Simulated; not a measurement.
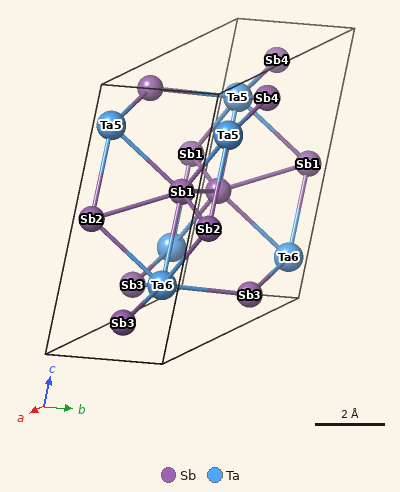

Fig. 1: The starting structure (ball-and-stick view of the cell 2 times as large as that of the calculation, set on its symmetry axes, seen slightly off an axis; atoms are numbered from 1 in the order of the input). An atom can appear more than once, as a periodic image. Near neighbours in the periodic cell (some may lie outside the picture): Sb has 3 Sb at 2.82 to 3.07 Å and 3 Ta at 2.87 to 2.92 Å; Sb has 5 Ta at 2.94 to 3.01 Å; Ta has 8 Sb at 2.87 to 3.01 Å and 1 Ta at 3.11 Å.

Geometry relaxation of TaSb2 (part 1 of 2)

- system: TaSb2 (C2/m, 6 atoms in the cell)
- method: DFT PBE, spin-orbit coupling, plane waves, PAW

The structure derives from a Materials Project entry. Figures and captions count atoms from 1; the log counts them from 0 in places.

The program's output
```
Engine: dft, aarch64-unknown-linux-gnu
Pseudopotentials: kind: paw_fr
Pseudopotential: Sb, paw_fr, valence charge 15, recommended cutoff 420 eV (normal), Sb.paw#standard-fr
Pseudopotential: Ta, paw_fr, valence charge 13, recommended cutoff 420 eV (normal), Ta.paw#standard-fr
Functional definition: PBE
  parameter kappa = 0.804
  parameter beta = 0.06672455060314922
  exchange = pbe_x(kappa = kappa, mu = beta*pi^2/3)
  correlation = pbe_c(beta = beta)
non-collinear run that drives no moment, with spin-orbit: no starting moment large enough to seed its density (crystal.atoms[].spin), no starting occupations that ask for one, no magnetisation constraint and no magnetic field, so the semilocal B_xc is pinned to zero
Crystal: 6 atoms, lattice volume = 138.293 Å³
Basis set: ecut = 420 eV, 2717 PW (Γ), exchange–correlation on 80×80×120 points (8 copies of the dense FFT grid, shifted against one another)
Bands: 104, of which v1, the nominal top of the filled ones, is band 86 counted from 1 (85 counted from 0)
Symmetry: 4 space group operations + 4 with time reversal
Magnetic group: BNS 12.59 (UNI 66), of the structure as read, at distance tolerance 5.2e-5 Å
k-points: 78 of 256
Projection manifold: j_resolved (fully-relativistic pseudo-atomic orbitals)
Non-local potential: Sb, projectors of the file, l = 0: 2, l = 1: 4, l = 2: 4, l = 3: 4
Non-local potential: Ta, projectors of the file, l = 0: 3, l = 1: 4, l = 2: 4, l = 3: 2
PAW form: soft (Blöchl's): semilocal exchange-correlation on the pseudo side does not see the compensation charge
PAW one-centre angular grid: Sb, 590 points (default); XC on 96 Gauss nodes
PAW one-centre angular grid: Ta, 590 points (default); XC on 64 Gauss nodes
Initial density: superposition of atomic densities (chi_scale 0.1, normalization cell, long waves kept (reshape's long-wave potential 0.06 eV rms))
Initial wavefunctions: pseudopotential atomic-orbital guess
Functional: x = pbe(κ = 0.804, μ = 0.2195149727645171), c = pbe(β = 0.06672455060314922)
SCF iter   1: F=—  HF=-45861.224982 eV  |F-HF|=—  |Δ(HF+E_count)|=         —  Δρ=5.74e-2  dr2=1.91e1  dr2_m=0.00e0 (ungated)  ethr=3.10e-3  |M|=0.00e0 ∫|m|=0.00e0 μB  |m|>n=0.0e0 m-floor=0.0e0 τ_xc=0.0e0  β_m=0.30  ⟨swp⟩=6.1  Hψ=19739  notcnv=0  defer=48
preconditioner: auto → Kerker (q_TF=auto, 2.521 Å⁻¹)  [metal: Δε(μ)=0.062 eV  Ē_g=6.706 eV  σ=0.050 eV  W_gap=0.47  n_scr=38 (ndim 8)  ℏωp=17.3 eV  f_vac=0.000  D(μ)=0.66/eV (n_scr^D=2)]
spin=Noncollinear: Kerker preconditioning applied to the charge; magnetization (m_x, m_y, m_z) channels mix plain (no charge-response kernel on spin).
SCF iter   2: F=—  HF=-45859.467212 eV  |F-HF|=—  |Δ(HF+E_count)|=    1.76e0  Δρ=3.64e-2  dr2=8.08e0  dr2_m=0.00e0 (ungated)  ethr=3.10e-3  |M|=0.00e0 ∫|m|=0.00e0 μB  |m|>n=0.0e0 m-floor=0.0e0 τ_xc=0.0e0  β_m=0.53  ⟨swp⟩=2.2  Hψ=5016  notcnv=0  defer=886
SCF iter   3: F=—  HF=-45858.233736 eV  |F-HF|=—  |Δ(HF+E_count)|=    1.23e0  Δρ=1.19e-2  dr2=7.25e-1  dr2_m=0.00e0 (ungated)  ethr=3.10e-3  |M|=0.00e0 ∫|m|=0.00e0 μB  |m|>n=0.0e0 m-floor=0.0e0 τ_xc=0.0e0  β_m=0.72  ⟨swp⟩=3.1  Hψ=5425  notcnv=0  defer=892
SCF iter   4: F=—  HF=-45858.094727 eV  |F-HF|=—  |Δ(HF+E_count)|=   1.39e-1  Δρ=3.58e-3  dr2=4.16e-2  dr2_m=0.00e0 (ungated)  ethr=8.43e-4  |M|=0.00e0 ∫|m|=0.00e0 μB  |m|>n=0.0e0 m-floor=0.0e0 τ_xc=0.0e0  β_m=0.86  ⟨swp⟩=2.4  Hψ=5473  notcnv=0  defer=916
SCF iter   5: F=—  HF=-45858.087949 eV  |F-HF|=—  |Δ(HF+E_count)|=   6.78e-3  Δρ=1.16e-3  dr2=4.11e-3  dr2_m=0.00e0 (ungated)  ethr=4.84e-5  |M|=0.00e0 ∫|m|=0.00e0 μB  |m|>n=0.0e0 m-floor=0.0e0 τ_xc=0.0e0  β_m=0.90  ⟨swp⟩=2.0  Hψ=4872  notcnv=0  defer=916
SCF iter   6: F=—  HF=-45858.087590 eV  |F-HF|=—  |Δ(HF+E_count)|=   3.59e-4  Δρ=5.13e-4  dr2=7.21e-4  dr2_m=0.00e0 (ungated)  ethr=4.78e-6  |M|=0.00e0 ∫|m|=0.00e0 μB  |m|>n=0.0e0 m-floor=0.0e0 τ_xc=0.0e0  β_m=0.95  ⟨swp⟩=3.0  Hψ=6451  notcnv=0  defer=916
SCF iter   7: F=—  HF=-45858.087535 eV  |F-HF|=—  |Δ(HF+E_count)|=   5.52e-5  Δρ=9.95e-5  dr2=2.49e-5  dr2_m=0.00e0 (ungated)  ethr=8.39e-7  |M|=0.00e0 ∫|m|=0.00e0 μB  |m|>n=0.0e0 m-floor=0.0e0 τ_xc=0.0e0  β_m=0.98  ⟨swp⟩=2.0  Hψ=4697  notcnv=0  defer=916
SCF iter   8: F=—  HF=-45858.087511 eV  |F-HF|=—  |Δ(HF+E_count)|=   2.36e-5  Δρ=3.58e-5  dr2=3.14e-6  dr2_m=0.00e0 (ungated)  ethr=2.90e-8  |M|=0.00e0 ∫|m|=0.00e0 μB  |m|>n=0.0e0 m-floor=0.0e0 τ_xc=0.0e0  β_m=0.99  ⟨swp⟩=2.0  Hψ=5115  notcnv=0  defer=916
SCF iter   9: F=—  HF=-45858.087511 eV  |F-HF|=—  |Δ(HF+E_count)|=   3.24e-7  Δρ=1.17e-5  dr2=2.20e-7  dr2_m=0.00e0 (ungated)  ethr=3.65e-9  |M|=0.00e0 ∫|m|=0.00e0 μB  |m|>n=0.0e0 m-floor=0.0e0 τ_xc=0.0e0  β_m=0.99  ⟨swp⟩=3.0  Hψ=6382  notcnv=0  defer=916
SCF iter  10: F=-45858.087511 eV  HF=-45858.087511 eV  |F-HF|=9.34e-9  |Δ(HF+E_count)|=   7.97e-9  Δρ=3.50e-6  dr2=2.38e-8  dr2_m=0.00e0 (ungated)  ethr=1.16e-10  |M|=0.00e0 ∫|m|=0.00e0 μB  |m|>n=0.0e0 m-floor=0.0e0 τ_xc=0.0e0  ⟨swp⟩=12.1  Hψ=18836  notcnv=0
SCF 1 converged in 10 iterations: F = -45858.087511 eV  dr2 = 2.38e-8
  greatest PAW one-centre occupation: 0.999 electrons in one spin orbital (limit 2), on the Ta atom at site 5 (counted from 0), in its partial waves of l = 0
relax step   1: F+E_penalty+E_count = -45858.08751147 eV  Δ(F+E_penalty+E_count) = +0.000e0 eV  max|allowed force component| = 2.303e-2 eV/Å  Δτ_max = 0.0000 Å  P = -0.124 GPa  Ω = 138.293 Å³  fix = [volume]  reactions: volume -0.124 GPa  (10 SCF iters, dr2 threshold 1.00e-7 eV, accepted)
Projection manifold: j_resolved (fully-relativistic pseudo-atomic orbitals)
Initial density: handed on by an earlier stage of this run
Initial wavefunctions: those handed on with the density
iter 1 solved again at ethr=1.51e-6 eV; its pass at ethr=3.10e-3 eV (dr2=1.30e-3 eV) is discarded
SCF iter   1: F=—  HF=-45858.087031 eV  |F-HF|=—  |Δ(HF+E_count)|=         —  Δρ=7.22e-4  dr2=1.41e-3  dr2_m=0.00e0 (ungated)  ethr=1.51e-6  |M|=0.00e0 ∫|m|=0.00e0 μB  |m|>n=0.0e0 m-floor=0.0e0 τ_xc=0.0e0  β_m=0.30  ⟨swp⟩=2.2  Hψ=16689  notcnv=0
preconditioner: auto → Resta (q_TF=auto, 2.521 Å⁻¹)  ε∞=7.1  [insulator: Δε(μ)=0.066 eV  Ē_g=6.995 eV  σ=0.050 eV  W_gap=0.64  n_scr=38 (ndim 8)  ℏωp=17.3 eV  f_vac=0.000  D(μ)=0.95/eV (n_scr^D=2)  ε∞_Penn≈7.1]
spin=Noncollinear: Resta preconditioning applied to the charge; magnetization (m_x, m_y, m_z) channels mix plain (no charge-response kernel on spin).
SCF iter   2: F=—  HF=-45858.086865 eV  |F-HF|=—  |Δ(HF+E_count)|=   1.66e-4  Δρ=5.12e-4  dr2=5.63e-4  dr2_m=0.00e0 (ungated)  ethr=1.51e-6  |M|=0.00e0 ∫|m|=0.00e0 μB  |m|>n=0.0e0 m-floor=0.0e0 τ_xc=0.0e0  β_m=0.58  ⟨swp⟩=1.0  Hψ=4056  notcnv=0
SCF iter   3: F=—  HF=-45858.086741 eV  |F-HF|=—  |Δ(HF+E_count)|=   1.24e-4  Δρ=1.29e-4  dr2=2.61e-5  dr2_m=0.00e0 (ungated)  ethr=6.54e-7  |M|=0.00e0 ∫|m|=0.00e0 μB  |m|>n=0.0e0 m-floor=0.0e0 τ_xc=0.0e0  β_m=0.65  ⟨swp⟩=2.0  Hψ=4851  notcnv=0
SCF iter   4: F=—  HF=-45858.086707 eV  |F-HF|=—  |Δ(HF+E_count)|=   3.37e-5  Δρ=3.20e-5  dr2=1.98e-6  dr2_m=0.00e0 (ungated)  ethr=3.03e-8  |M|=0.00e0 ∫|m|=0.00e0 μB  |m|>n=0.0e0 m-floor=0.0e0 τ_xc=0.0e0  β_m=0.76  ⟨swp⟩=2.0  Hψ=5156  notcnv=0
SCF iter   5: F=—  HF=-45858.086707 eV  |F-HF|=—  |Δ(HF+E_count)|=   2.78e-8  Δρ=9.43e-6  dr2=1.30e-7  dr2_m=0.00e0 (ungated)  ethr=2.30e-9  |M|=0.00e0 ∫|m|=0.00e0 μB  |m|>n=0.0e0 m-floor=0.0e0 τ_xc=0.0e0  β_m=0.82  ⟨swp⟩=2.3  Hψ=5754  notcnv=0
SCF iter   6: F=-45858.086707 eV  HF=-45858.086707 eV  |F-HF|=2.07e-9  |Δ(HF+E_count)|=   1.31e-8  Δρ=2.65e-6  dr2=1.10e-8  dr2_m=0.00e0 (ungated)  ethr=3.85e-11  |M|=0.00e0 ∫|m|=0.00e0 μB  |m|>n=0.0e0 m-floor=0.0e0 τ_xc=0.0e0  ⟨swp⟩=7.2  Hψ=15461  notcnv=0
SCF 2 converged in 6 iterations: F = -45858.086707 eV  dr2 = 1.10e-8
relax step   2: F+E_penalty+E_count = -45858.08670724 eV  Δ(F+E_penalty+E_count) = +8.042e-4 eV  max|allowed force component| = 6.196e-2 eV/Å  Δτ_max = 0.0115 Å  P = -0.110 GPa  Ω = 138.293 Å³  energy of the carried Pulay correction = +1.364e-17 eV  fix = [volume]  (6 SCF iters, dr2 threshold 3.31e-8 eV, rejected (line search))
Projection manifold: j_resolved (fully-relativistic pseudo-atomic orbitals)
iter 1 solved again at ethr=8.08e-7 eV; its pass at ethr=3.10e-3 eV (dr2=6.95e-4 eV) is discarded
SCF iter   1: F=—  HF=-45858.087922 eV  |F-HF|=—  |Δ(HF+E_count)|=         —  Δρ=5.07e-4  dr2=7.52e-4  dr2_m=0.00e0 (ungated)  ethr=8.08e-7  |M|=0.00e0 ∫|m|=0.00e0 μB  |m|>n=0.0e0 m-floor=0.0e0 τ_xc=0.0e0  β_m=0.30  ⟨swp⟩=2.6  Hψ=15996  notcnv=0
preconditioner: auto → Resta (q_TF=auto, 2.521 Å⁻¹)  ε∞=7.1  [insulator: Δε(μ)=0.067 eV  Ē_g=6.999 eV  σ=0.050 eV  W_gap=0.66  n_scr=38 (ndim 8)  ℏωp=17.3 eV  f_vac=0.000  D(μ)=0.94/eV (n_scr^D=2)  ε∞_Penn≈7.1]
spin=Noncollinear: Resta preconditioning applied to the charge; magnetization (m_x, m_y, m_z) channels mix plain (no charge-response kernel on spin).
SCF iter   2: F=—  HF=-45858.087837 eV  |F-HF|=—  |Δ(HF+E_count)|=   8.47e-5  Δρ=3.59e-4  dr2=3.00e-4  dr2_m=0.00e0 (ungated)  ethr=8.08e-7  |M|=0.00e0 ∫|m|=0.00e0 μB  |m|>n=0.0e0 m-floor=0.0e0 τ_xc=0.0e0  β_m=0.58  ⟨swp⟩=1.0  Hψ=4057  notcnv=0
SCF iter   3: F=—  HF=-45858.087773 eV  |F-HF|=—  |Δ(HF+E_count)|=   6.40e-5  Δρ=8.94e-5  dr2=1.24e-5  dr2_m=0.00e0 (ungated)  ethr=3.49e-7  |M|=0.00e0 ∫|m|=0.00e0 μB  |m|>n=0.0e0 m-floor=0.0e0 τ_xc=0.0e0  β_m=0.65  ⟨swp⟩=2.0  Hψ=4872  notcnv=0
SCF iter   4: F=—  HF=-45858.087766 eV  |F-HF|=—  |Δ(HF+E_count)|=   6.88e-6  Δρ=2.30e-5  dr2=1.03e-6  dr2_m=0.00e0 (ungated)  ethr=1.44e-8  |M|=0.00e0 ∫|m|=0.00e0 μB  |m|>n=0.0e0 m-floor=0.0e0 τ_xc=0.0e0  β_m=0.76  ⟨swp⟩=2.0  Hψ=5168  notcnv=0
SCF iter   5: F=—  HF=-45858.087740 eV  |F-HF|=—  |Δ(HF+E_count)|=   2.65e-5  Δρ=6.65e-6  dr2=6.65e-8  dr2_m=0.00e0 (ungated)  ethr=1.19e-9  |M|=0.00e0 ∫|m|=0.00e0 μB  |m|>n=0.0e0 m-floor=0.0e0 τ_xc=0.0e0  β_m=0.81  ⟨swp⟩=2.3  Hψ=5876  notcnv=0
SCF iter   6: F=—  HF=-45858.087740 eV  |F-HF|=—  |Δ(HF+E_count)|=   5.51e-9  Δρ=1.90e-6  dr2=5.54e-9  dr2_m=0.00e0 (ungated)  ethr=7.74e-11  |M|=0.00e0 ∫|m|=0.00e0 μB  |m|>n=0.0e0 m-floor=0.0e0 τ_xc=0.0e0  β_m=0.90  ⟨swp⟩=2.0  Hψ=6731  notcnv=0
SCF iter   7: F=-45858.087740 eV  HF=-45858.087740 eV  |F-HF|=5.09e-11  |Δ(HF+E_count)|=   2.15e-9  Δρ=4.26e-7  dr2=3.36e-10  dr2_m=0.00e0 (ungated)  ethr=1.12e-12  |M|=0.00e0 ∫|m|=0.00e0 μB  |m|>n=0.0e0 m-floor=0.0e0 τ_xc=0.0e0  ⟨swp⟩=7.5  Hψ=15283  notcnv=0
the search or the solves at the SCF's close seem to have found levels that the self-consistency loop had missed (the run counts 2). By its estimate they hold under 1e-12 electrons; where the run keeps them, the occupations were computed again with them
SCF 3 converged in 7 iterations: F = -45858.087740 eV  dr2 = 3.36e-10
relax step   3: F+E_penalty+E_count = -45858.08773994 eV  Δ(F+E_penalty+E_count) = -2.285e-4 eV  max|allowed force component| = 1.730e-3 eV/Å  Δτ_max = 0.0037 Å  P = -0.113 GPa  Ω = 138.293 Å³  energy of the carried Pulay correction = +2.838e-15 eV  fix = [volume]  reactions: volume -0.113 GPa  (7 SCF iters, accepted)
Projection manifold: j_resolved (fully-relativistic pseudo-atomic orbitals)
Initial wavefunctions: pseudopotential atomic-orbital guess (no wavefunctions were taken with the density)
iter 1 solved again at ethr=8.65e-8 eV; its pass at ethr=3.10e-3 eV (dr2=7.44e-5 eV) is discarded
SCF iter   1: F=—  HF=-45858.087766 eV  |F-HF|=—  |Δ(HF+E_count)|=         —  Δρ=1.56e-5  dr2=7.56e-9  dr2_m=0.00e0 (ungated)  ethr=8.65e-8  |M|=0.00e0 ∫|m|=0.00e0 μB  |m|>n=0.0e0 m-floor=0.0e0 τ_xc=0.0e0  β_m=0.30  ⟨swp⟩=4.0  Hψ=31049  notcnv=0
eigensolver tolerance schedule: the retry pair's looser diagonalisation over-reported the residual by 9831.06 of it (diagonalisation noise at 0.38 of the residual, at the tolerance the schedule requests for it); recorded, not acted on — ethr = c·dr2/N_el stays at c = 1.0e-1
preconditioner: auto → Resta (q_TF=auto, 2.521 Å⁻¹)  ε∞=7.1  [insulator: Δε(μ)=0.064 eV  Ē_g=6.998 eV  σ=0.050 eV  W_gap=0.63  n_scr=38 (ndim 8)  ℏωp=17.3 eV  f_vac=0.000  D(μ)=0.95/eV (n_scr^D=2)  ε∞_Penn≈7.1]
spin=Noncollinear: Resta preconditioning applied to the charge; magnetization (m_x, m_y, m_z) channels mix plain (no charge-response kernel on spin).
SCF iter   2: F=—  HF=-45858.087738 eV  |F-HF|=—  |Δ(HF+E_count)|=   2.77e-5  Δρ=1.09e-5  dr2=3.76e-9  dr2_m=0.00e0 (ungated)  ethr=8.79e-12  |M|=0.00e0 ∫|m|=0.00e0 μB  |m|>n=0.0e0 m-floor=0.0e0 τ_xc=0.0e0  β_m=0.64  ⟨swp⟩=3.1  Hψ=8277  notcnv=0
SCF iter   3: F=—  HF=-45858.087739 eV  |F-HF|=—  |Δ(HF+E_count)|=   9.85e-7  Δρ=1.06e-6  dr2=1.03e-9  dr2_m=0.00e0 (ungated)  ethr=4.37e-12  |M|=0.00e0 ∫|m|=0.00e0 μB  |m|>n=0.0e0 m-floor=0.0e0 τ_xc=0.0e0  β_m=0.54  ⟨swp⟩=2.0  Hψ=4573  notcnv=0
SCF iter   4: F=-45858.087739 eV  HF=-45858.087739 eV  |F-HF|=7.28e-11  |Δ(HF+E_count)|=   6.99e-9  Δρ=2.10e-7  dr2=1.28e-10  dr2_m=0.00e0 (ungated)  ethr=1.12e-12  |M|=0.00e0 ∫|m|=0.00e0 μB  |m|>n=0.0e0 m-floor=0.0e0 τ_xc=0.0e0  ⟨swp⟩=5.1  Hψ=12354  notcnv=0
SCF 4 converged in 4 iterations: F = -45858.087739 eV  dr2 = 1.28e-10
relax step   4: F+E_penalty+E_count = -45858.08773886 eV  Δ(F+E_penalty+E_count) = +1.073e-6 eV  max|allowed force component| = 1.727e-3 eV/Å  Δτ_max = 0.0000 Å  P = -0.113 GPa  Ω = 138.293 Å³  fix = [volume]  reactions: volume -0.113 GPa  stress off target by 1.79e-3 GPa on what of the cell is left free  SCF on the basis re-selected at this cell (its energy is not comparable with the rows above)  (4 SCF iters)
```

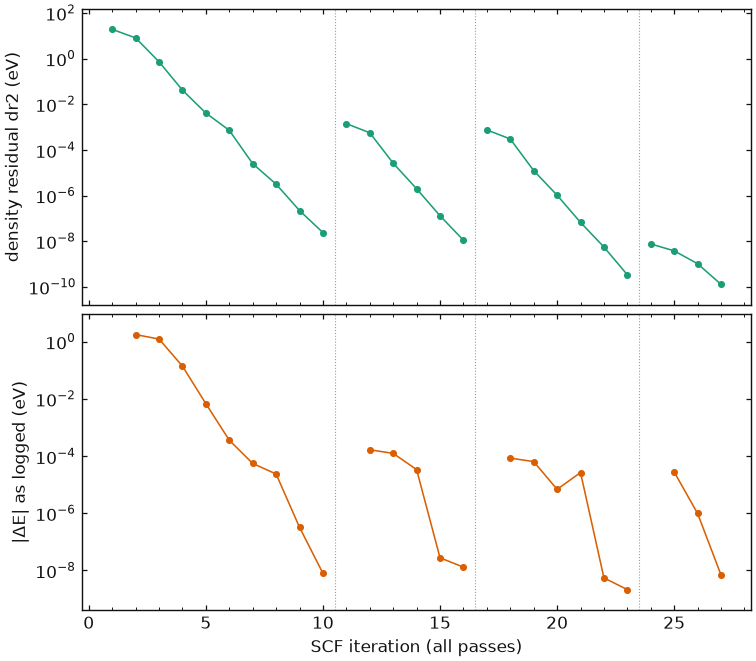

Fig. 2: Convergence of the self-consistent field: density residual dr2 and size of the energy change against the SCF iteration. The dotted lines part the SCF passes of the relaxation: geometry steps, rejected trials and re-solves on a re-selected basis. The passes take 10, 6, 7 and 4 iterations.

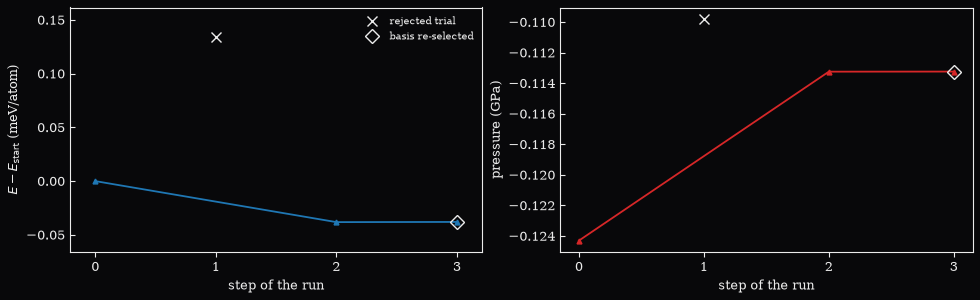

Fig. 3: Progress of the relaxation, step by step (the first geometry is step 0 here and step 1 in the log). After 2 geometry steps the energy has fallen by next to nothing (0.0 meV per atom). The largest force component goes from 0.023 to 0.0017 eV/Å. The pressure goes from −0.12 to −0.11 GPa. The line search rejected the trial step at point 1 (counted from 0) and went back. No atom moves by more than 0.005 Å relative to the cell. Distances before and after: Ta5–Ta6 3.113 → 3.109 Å. The space group stays C2/m (No. 12). A last SCF at the same geometry on a re-selected plane-wave basis shifts the energy by +0.0 meV per atom. (Atoms are counted from 1 in the order of the input.)

```
basis re-selected at this cell: Δ(F+E_penalty+E_count) = +1.073e-6 eV, ΔP = +0.000 GPa vs the last step (what re-selecting the basis moved, of the pressure what is left beyond the Pulay correction that the steps carried, after the strain that the cell walked since its last selection, with what the two solves' SCF thresholds leave and, on support functions, any second-order correction that the steps lacked; it is no measure of the basis error at this ecutwfc). This SCF's stress stands 1.79e-3 GPa from its target on what of the cell is left free (relax.cell.stress_tol is 2.00e-1 GPa) and its largest allowed force component is 1.73e-3 eV/Å (relax.f_tol is 2.00e-2 eV/Å): within both
SCF converged after 4 iterations
Magnetization: |M| = 0.0000 μB,  M = (+0.0000, +0.0000, +0.0000) μB
Absolute magnetization: 0.0000 μB (∫|m|)
  site 0: m = (+0.0000, +0.0000, +0.0000) μB, |m| = 0.0000 μB  (R = 1.16 Å)
```

Cost: the PBE fixed-volume relaxation with spin-orbit coupling behind this (6 atoms in its input) took 4.5 min (wall time) on 4 threads of Arm Neoverse V2, with a peak memory of 2.2 GiB. Command: `dft run input.yaml --threads 4 --pin off --max-ram 7168MiB --backend cpu --events-out ev --progress --plain --runs-dir out`. The host was shared, so the time is rough. The program was a development build.
